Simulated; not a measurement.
# V_Ga-H in Ga2O3 (R-3c), charge +1, part 2 of 2

Aim: the structure, spin and electronic states of V_Ga-H in Ga2O3 (R-3c) with charge +1. The model is a cell of 80 host atoms with 1 Ga taken out and 1 H put in.

Plane-wave PAW DFT, PBEsol; relaxation and single points of a defect supercell at fixed charge in a uniform background.

So far: Set-up; Relaxing the atoms, PBEsol.

### 2. Relaxing the atoms, PBEsol (continued)

Level of this step: plane-wave PAW DFT, PBEsol; relaxation of all atoms of a defect supercell at fixed charge in a uniform background; PAW set soft_1.

Step by step:

```tsv
step	energy less that of the first step (eV)	largest force component (eV/Å)
1	0.0000	1.9686
2	-1.3262	0.8144
3	-1.9875	0.2909
4	-2.0081	0.2961
5	-2.0520	0.1270
6	-2.0539	0.1437
7	-2.0660	0.0375
8	-2.0669	0.0140
```

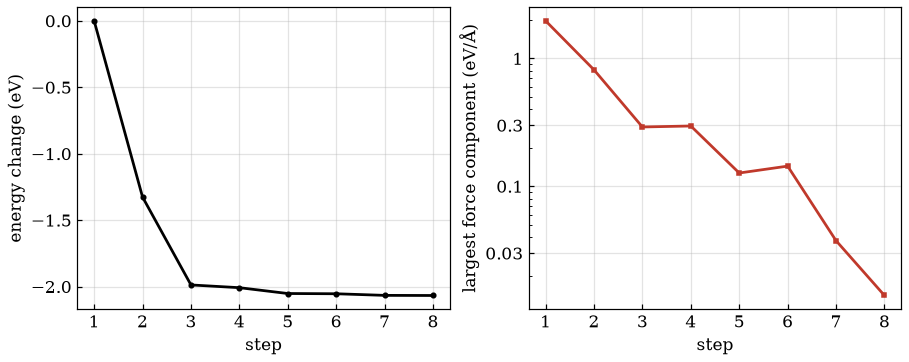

Energy and largest force along the relaxation.

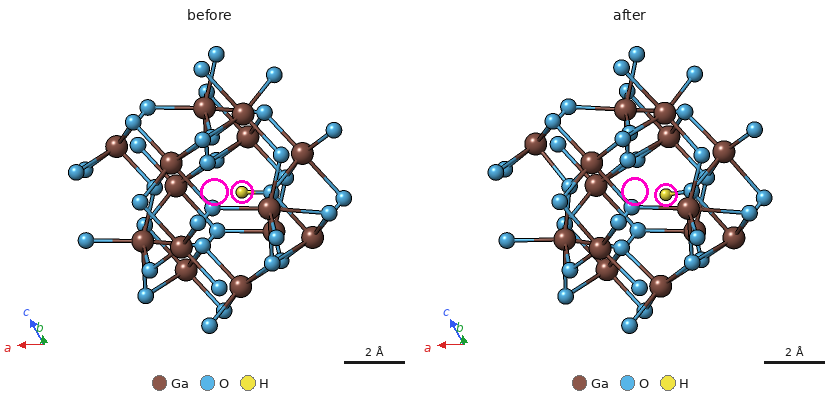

Before and after: the atoms that start within 5 Å of the centre. H80, which moves most, is ringed if it is among them. A ring with no atom in it marks the empty centre.

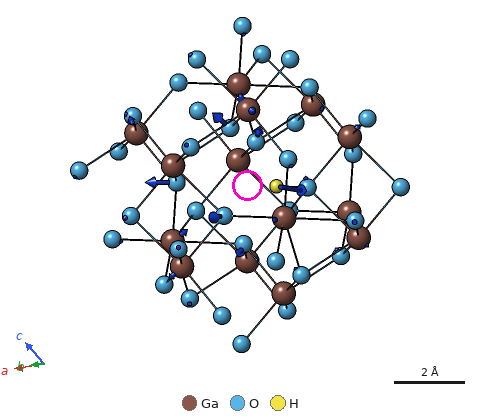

Displacements in the relaxation from the typed sites near the centre, exaggerated, the mean shift taken out; the longest in the cell stands for 0.37 Å. A ring marks the centre wherever it is empty.

The atoms that moved most (Å, from the sites as typed, ahead of the random displacement, the mean shift of all atoms taken out):

```tsv
atom	dx	dy	dz	length
H80	0.078	-0.048	-0.360	0.372
O60	0.087	0.027	0.196	0.216
O68	-0.061	0.063	0.176	0.197
O39	-0.020	-0.061	0.172	0.184
O57	0.018	-0.099	-0.037	0.107
O66	0.078	0.054	-0.032	0.100
Ga11	-0.016	0.086	-0.014	0.089
Ga41	-0.062	-0.048	-0.026	0.083
```

The largest force component ends at 0.0140 eV/Å, within the tolerance of 0.02 eV/Å. The energy fell by 2.07 eV, counted from the randomly displaced start.

Neighbours of the ideal centre at the end:

```tsv
atom	distance (Å)
H80	1.070
O35	1.923
O66	2.024
O57	2.034
O39	2.244
O68	2.262
O60	2.278
Ga73	2.830
Ga11	2.863
Ga41	2.869
```

Neighbours of the added atoms: H80: O35 0.99, O57 2.29, O66 2.35 Å.

### 3. Single point

Defect states can disperse in a cell of this size, so the energy is taken again at a 2×2×2 shifted mesh, on the relaxed structure. This run also reports how far each state near the gap is spread, and the spin density at the nuclei.

The sampling is now a 2×2×2 shifted mesh.

File qp1_M1.point/input.yaml:

```yaml
crystal:
  checkpoint: "../qp1_M1.relax.run"
  host: checkpoint
total_charge: 1
basis:
  ecutwfc: 420
  xc_grid: 2
hamiltonian:
  xc: pbesol
  pseudopotentials: { kind: paw, paw: { folder: soft_1 }, xc_functional: pbe }
kpoints:
  mp_grid: { grid: [2, 2, 2], shift: [0.5, 0.5, 0.5] }
magnetization:
  spin_polarized: true
  initial_magnetization: 1
  spin_locking: { lock_magnetization: hard }
scf:
  occupations: { method: fermi_dirac, width: 0.01 }
  max_iter: 80
output:
  forces: true
  eigenvalues: true
  charged_corrections:
    epsilon: [4.48, 4.48, 4.34]
    static_epsilon: [13.08, 13.08, 18.82]
    defect_position: [0.572138, 0.572138, 0.572138]
  eigenstates: { localisation: true }
  populations: true
  efg: {}
  band_densities: [{ bands: [v1, v1] }, { bands: [c1, c1] }]
  write_density: true
  write_potential: true
  volumetric_format: npy
checkpoint:
  read: "../qp1_M1.relax.run"
  write: "../qp1_M1.point.run"
  compress: false
  write_wavefunctions: false
  write_every: 100000
```

Run with:

```sh
$ dft run input.yaml --threads 4 --pin off --max-ram 15073MiB --backend cpu --events-out ev --progress --plain --runs-dir out
```

Numbers of over 12 decimals in the logs are rounded to 6 here.

The log of the run:

```text
[...]
crystal.checkpoint: the structure is that of <dir>, a `relax` run, at its step 8: its result, under pbesol at a charge of 1 e; 80 atoms read, 0 with a starting moment; crystal.structure_sha256 for this input is
[...]
Crystal: 80 atoms, lattice volume = 776.784 Å³
Basis set: ecut = 420 eV, 15215 PW (Γ), exchange–correlation on 144×144×144 points (8 copies of the dense FFT grid, shifted against one another)
Bands: 426, of which v1, the nominal top of the filled ones, is band 346 counted from 1 (345 counted from 0)
Symmetry: 1 space group operations
[...]
k-points: 4 of 8 (time reversal used)
[...]
Stability of the state it starts from, as read at its close in the collinear treatment: not read negative (Ritz values of 1 − χ₀K, real part plus size of imaginary part, from 0.86 to 1.0, by its mixing steps under no symmetry); [...]
Starting moments: Σ|m| = 1 μB on 80 of 80 sites; this step starts from the density that it was given
[...]
iter 1 solved again at ethr=6.11e-6 eV; its pass at ethr=3.10e-3 eV (dr2=4.22e-2 eV) is discarded
[...]
SCF iter  15: F=-143008.944646 eV  HF=-143008.944646 eV  |F-HF|=3.64e-9  |Δ(HF+E_count)|=   5.24e-9  Δρ=8.61e-7 (↑8.61e-7 ↓6.85e-7)  dr2=1.55e-8  dr2_m=1.58e-9  M=1.000 μB ∫|m|=2.804 μB  ethr=1.45e-11  ⟨swp⟩=5.9  Hψ=16654  notcnv=0
SCF 1 converged in 15 iterations: F = -143008.944646 eV  dr2 = 1.55e-8
[...]
SCF converged after 15 iterations
[...]
Magnetization: 1.0000 μB (346.0000 up, 345.0000 down)
Absolute magnetization: 2.8101 μB (∫|ρ↑−ρ↓|, with the PAW one-centre terms)
[...]
Per-site moments (μB) at R_I (Å): [(-0.000172457, 0.796375), (0.00020421, 0.795153), (-2.7482217109971455e-5, 0.793738), [... 77 left out ...]
Free energy (F): -143008.944646 eV
[...]
Internal energy: -143008.944072 eV  (E = F + TS)
E sigma→0 (E₀):  -143008.944359 eV
Entropy (-TS):   -0.000574 eV (-0.007 meV/atom)
Fermi energy:    8.659008 (↑ 8.668979, ↓ 8.644217) eV
[...]
--- Forces (eV/Å), atoms counted from 1 ---
  atom   1  Ga    -0.00029064     0.00332034     0.00949206
  atom   2  Ga     0.00080297    -0.01400899    -0.03928324
  [... 8 atoms left out ...]
  atom  11  Ga     0.00524506     0.02310089    -0.03032354
  [... 23 atoms left out ...]
  atom  35  O     -0.05290105     0.01204162    -0.01039125
  [... 3 atoms left out ...]
  atom  39  O      0.02498502    -0.00172117    -0.01331816
  [... 1 atom left out ...]
  atom  41  Ga    -0.02798910    -0.01974365    -0.04337089
  [... 15 atoms left out ...]
  atom  57  O     -0.03157506     0.09112782     0.01029515
  [... 2 atoms left out ...]
  atom  60  O     -0.01181897     0.00590921    -0.00139558
  [... 5 atoms left out ...]
  atom  66  O     -0.07830879    -0.03945237    -0.01274484
  [... 1 atom left out ...]
  atom  68  O     -0.01002581    -0.01442905    -0.00398919
  [... 4 atoms left out ...]
  atom  73  Ga    -0.00941632    -0.00370231    -0.10604765
  [... 6 atoms left out ...]
  atom  80  H      0.06098507     0.00694758     0.01267131
  max |Σ_I F_I| component: 5.39e-5 eV/Å
--- PAW observables at the nuclei: V_zz in 10²¹ V/m², potentials from the cell's mean, atoms counted from 1 ---
  [... 20 lines on atoms farther from the defect left out ...]
  atom  11  Ga V_zz =    +1.459102   η = 0.6412   by run symmetry: allowed
            electrostatic potential = -4134.333603 V   contact ρ = 191119.607475 e/Å³   contact ρ_s (e/Å³): all electrons -0.019146, valence -0.018453
  [... 46 lines on atoms farther from the defect left out ...]
  atom  35  O  V_zz =    +8.770339   η = 0.7911   by run symmetry: allowed
[...]
atom  39  O  V_zz =    -4.102781   η = 0.4579   by run symmetry: allowed
[...]
atom  41  Ga V_zz =    +1.624392   η = 0.7523   by run symmetry: allowed
[...]
atom  57  O  V_zz =    -5.164693   η = 0.7730   by run symmetry: allowed
[...]
atom  60  O  V_zz =    -4.472494   η = 0.9637   by run symmetry: allowed
[...]
atom  66  O  V_zz =    -4.071281   η = 0.2432   by run symmetry: allowed
[...]
atom  68  O  V_zz =    -4.549261   η = 0.5418   by run symmetry: allowed
[...]
atom  73  Ga V_zz =    +2.239701   η = 0.0832   by run symmetry: allowed
[...]
atom  80  H  V_zz =    +3.572117   η = 0.0445   by run symmetry: allowed
[...]
F Makov-Payne    = n/a  (the rows are of the electrons' constant alone; dft place-levels tells what screens the charge)
[...]
--- Band table (eV; the first three rows and the last of 8) ---
[...]
[... further k-points left out ...]
--- Löwdin populations: 80 sites ---
  site symbol       q [e]    m [muB]
     0     Ga     11.9709    -0.0004
     1     Ga     11.9678    -0.0009
  [... 8 atoms left out ...]
    10     Ga     11.9663    -0.0018
  [... 23 atoms left out ...]
    34      O      6.5829     0.0074
  [... 3 atoms left out ...]
    38      O      6.5242     0.3639
  [... 1 atom left out ...]
    40     Ga     11.9636    -0.0039
  [... 15 atoms left out ...]
    56      O      6.5450    -0.3210
  [... 2 atoms left out ...]
    59      O      6.4921     0.4333
  [... 5 atoms left out ...]
    65      O      6.5555    -0.2764
  [... 1 atom left out ...]
    67      O      6.5166     0.3809
  [... 4 atoms left out ...]
    72     Ga     11.9660    -0.0190
  [... 6 atoms left out ...]
    79      H      0.5913     0.0021
  spilling = 0.002478 (of n_electrons = 691.000000)
--- Band densities, each state counted as filled ---
  window                                       electrons  max residual (eV)  cut levels
  bands: [v1, v1]                    1.000000 + 1.000000             6.6e-6           0
  bands: [c1, c1]                    1.000000 + 1.000000             1.5e-5           0
```

Run time: 6.9 min. Hardware: 4 threads of Arm Neoverse V1, shared host; peak memory 6.3 GiB.

Reading the cycles: dr2 is the Hartree energy of the density residual (eV), the measure of convergence; HF is the Harris–Foulkes estimate of the energy, which meets the free energy F at convergence.

Under PBEsol at a 2×2×2 shifted mesh the largest force component on this structure is 0.11 eV/Å, so it isn't at rest in these settings.

States next to the filling edge at the first k-point, on the run's own zero (eigenstates.tsv). The participation number counts the atoms that a state is spread over, of 80; bands count from 0.

```tsv
spin	band	energy (eV)	occupation	participation	largest share on	share
down	339	8.392	1.00	40.3	O65	0.05
down	340	8.414	1.00	42.5	O15	0.05
down	341	8.422	1.00	39.3	O5	0.05
down	342	8.437	1.00	28.7	O8	0.09
down	343	8.451	1.00	35.5	O65	0.06
down	344	8.560	1.00	20.9	O39	0.13
down	345	8.715	0.00	9.0	O39	0.20
down	346	8.745	0.00	8.9	O60	0.22
down	347	11.889	0.00	78.8	Ga3	0.02
down	348	13.689	0.00	78.9	Ga43	0.02
down	349	14.772	0.00	59.2	Ga21	0.05
up	340	8.395	1.00	35.5	O59	0.05
up	341	8.404	1.00	35.5	O10	0.06
up	342	8.418	1.00	29.3	O57	0.11
up	343	8.438	1.00	24.2	O66	0.13
up	344	8.451	1.00	34.6	O65	0.06
up	345	8.528	1.00	15.9	O57	0.16
up	346	8.828	0.00	5.4	O57	0.29
up	347	11.874	0.00	78.8	Ga3	0.02
up	348	13.669	0.00	78.9	Ga21	0.02
up	349	14.761	0.00	58.4	Ga21	0.05
up	350	14.793	0.00	65.4	Ga14	0.04
```

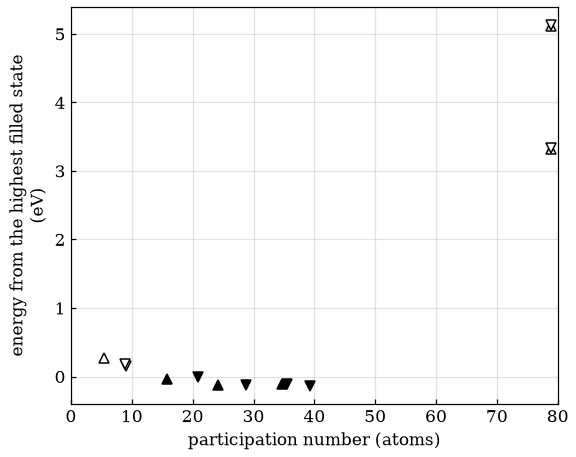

States next to the filling edge at the first k-point: energy against spread. Filled marks are occupied, open marks empty; triangles up and down are the spins.

Under PBEsol at the first k-point of a 2×2×2 shifted mesh, the highest filled state is spin down, spread over 21 of 80 atoms, and the lowest empty one, 0.16 eV above it, is spin down, spread over 9 of 80 atoms.

Valence electrons by atom (Löwdin), nearest atoms first, with the excess over far atoms of the same element, which can also hold differences between inequivalent host sites (the log counts sites from 0):

```tsv
atom	distance from the centre (Å)	electrons	excess
H80	1.07	0.591	-
O35	1.92	6.583	-0.046
O66	2.02	6.555	-0.073
O57	2.03	6.545	-0.084
O39	2.24	6.524	-0.105
O68	2.26	6.517	-0.112
O60	2.28	6.492	-0.137
Ga73	2.83	11.966	-0.003
```

The largest moments in the atoms' spheres: O60 0.36, O68 0.32, O39 0.30, O57 -0.26, O66 -0.22, O17 0.14 μB.

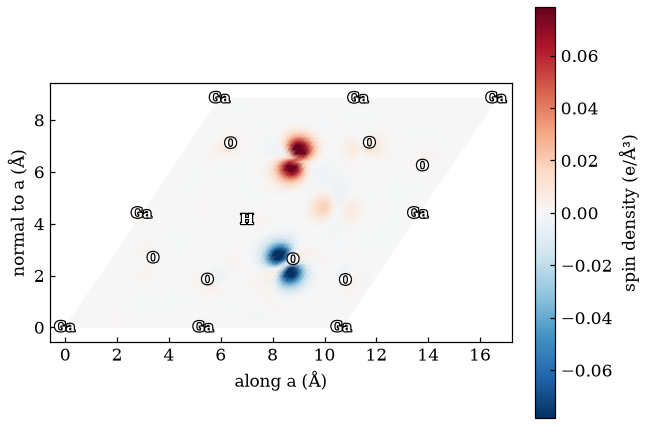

Spin density in the ac plane at fractional y = 0.572, through the centre, with atoms of Ga and O and H within 0.45 Å of it.

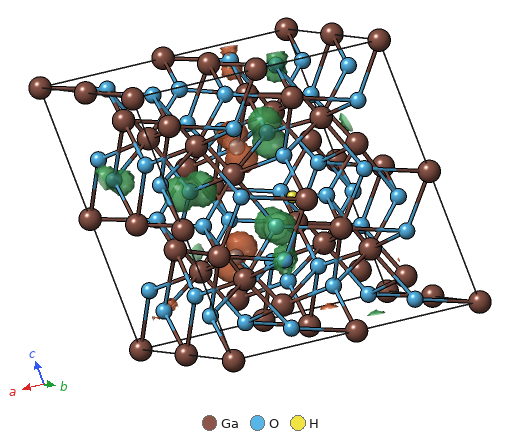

Surfaces of spin density = ±0.1 e/Å³, which hold about 50 % of the integral of its size. The two colours are the two signs. Bonds to atoms that aren't drawn are left out.

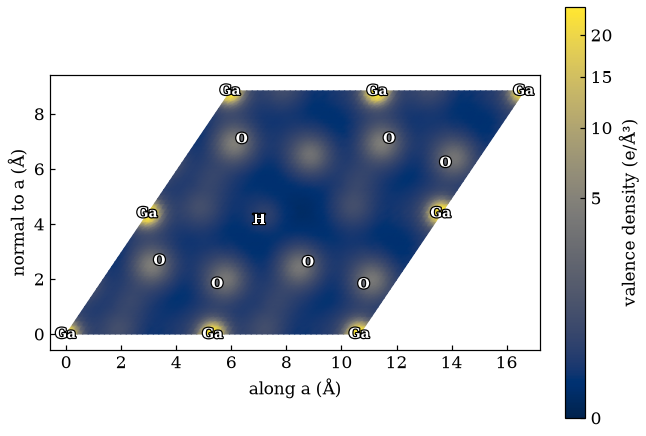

Valence density in the ac plane at fractional y = 0.572, through the centre, with atoms of Ga and O and H within 0.45 Å of it. It is the smooth field of the valence electrons, not physical close to the nuclei. The colour scale is stretched toward low values.

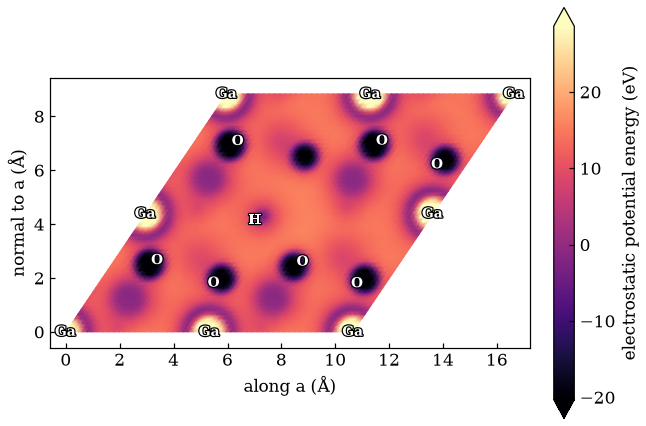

Electrostatic potential energy in the ac plane at fractional y = 0.572, through the centre, with atoms of Ga and O and H within 0.45 Å of it. With pseudopotentials it is smooth inside the atoms' cores, unlike the true potential.

From the caveats of place-levels on the PBEsol run of this state at a 2×2×2 shifted mesh, each cut to its opening words:

- charge +1 (1 μB): it parts from the run at its places by a charge that spreads by about 2.1 Å along one vector (1.4 Å or more is wide), by its potential at epsilon [4.48, 4.48, [...]
- charge +1 (1 μB): its displacements don't fall off away from the defect: farther atoms stand 0.023 Å off the host's places

### 4. Results

| Quantity | Value |
| --- | --- |
| charge | +1 |
| total moment | 1.00 μB, locked in the input |
| energy gained in the first finished relaxation of this state as set up | 2.07 eV, from the start as set up |
| largest displacement from the places given at the start | 0.37 Å |
| atoms nearest to the centre | H 1.07, O 1.92, O 2.02, O 2.03, O 2.24, O 2.26, O 2.28 Å |
| highest filled state at the first k-point | spin down, spread over 21 of 80 atoms |
| lowest empty state at the first k-point | 0.16 eV above it, spin down, spread over 9 of 80 atoms |
| largest moment in an atom's sphere | 0.36 μB on O60 |

In words: At charge +1 the cell relaxes by 2.07 eV from its start (a figure that depends in part on that start) in its first finished relaxation; after the last one (PBEsol) atoms stand up to 0.37 Å from the places given at the start; at the first k-point the highest filled state is spread over 21 of 80 atoms and the lowest empty one lies 0.16 eV above it. place-levels (PBEsol) holds charge +1 at 1 μB, and puts (+1/0) at -0.07 eV above the valence top, with a gap of 2.70 eV. The energy fell by 2.067 eV from the randomly displaced start; against the sites as typed, H80 ends farthest off, by 0.37 Å, once the mean shift is taken out. Against a neutral run at the same places, place-levels reads the difference in charge as wide (2.10 Å where it is widest against the cell, wide from 1.43 Å); the carrier so read can be that of either run. Keep in mind: PBEsol makes the gap too small and tends to spread out bound carriers; force components of up to 0.11 eV/Å remain in a run at the final settings.

[Logs are printed without paths, hosts, clocks, repeated set-up lines and the standing remarks that a program may print on its own settings, such as how far it seeks lower states.]

[Hosts, paths, dates, database ids (printed as entryN), source tags and the programs' standing remarks are cut or masked in the printed files.]

[A defect's name tells the site on which it was built; relaxed atoms can leave that site.]

[For some hosts the program warned that the k-mesh of the response run may be too coarse for force constants and the static dielectric constant; such warnings are not shown here.]
